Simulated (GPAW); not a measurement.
# Sc: how losses change with momentum transfer

Sc, hexagonal, space group P6₃/mmc (No. 194), with a = 3.309 Å and c = 5.273 Å. GPAW computed the loss function with PBE in the random-phase approximation, with local fields, on 18 × 18 × 10 k-points and with Lorentzian lines of 0.30 eV full width. Each curve belongs to one momentum that the fast electron hands over, and is widened by a Gaussian of 0.8 eV, much as a spectrometer would do.

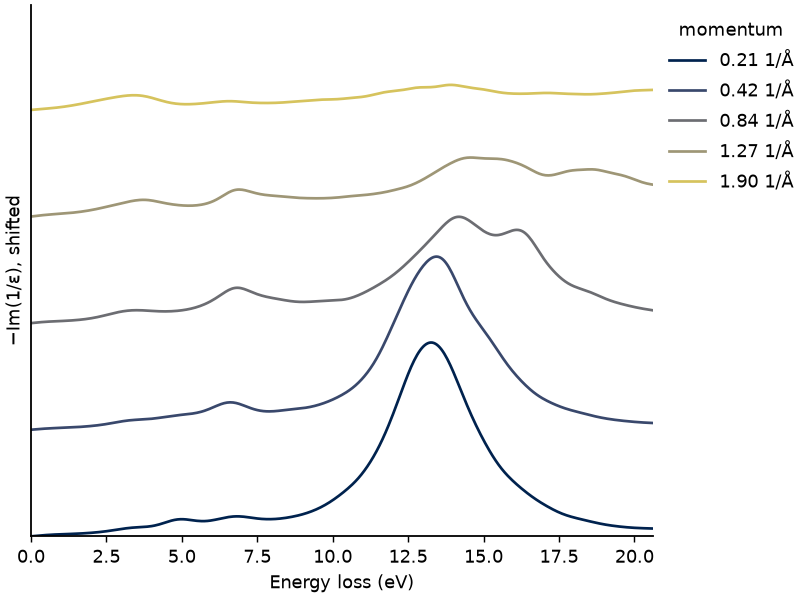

| momentum (1/Å) | highest point (eV) | its height |
| --- | --- | --- |
| 0.21 | 13.2 | 2.93 |
| 0.42 | 13.5 | 2.62 |
| 0.84 | 14.2 | 1.61 |
| 1.27 | 14.6 | 0.89 |
| 1.90 | 13.9 | 0.38 |

Its height falls with each step. All momenta lie at a right angle to the main axis.

Measured cost of this study's runs, whether or not they are used above (GPAW, PBE, Sc, 2 atoms, cutoff 400 eV), all on 1 thread of Arm Neoverse V1, shared host:

| run | k-mesh | local-field cutoff | wall time |
| --- | --- | --- | --- |
| SCF | 9×9×4 | – | 13 s |
| states at fixed density | 18×18×10 | – | 6.9 min |
| loss spectrum | 18×18×10 | 30 eV | 4.1 min |

Each time is that of one step. Some steps read the files of earlier runs, which need not all be listed here.
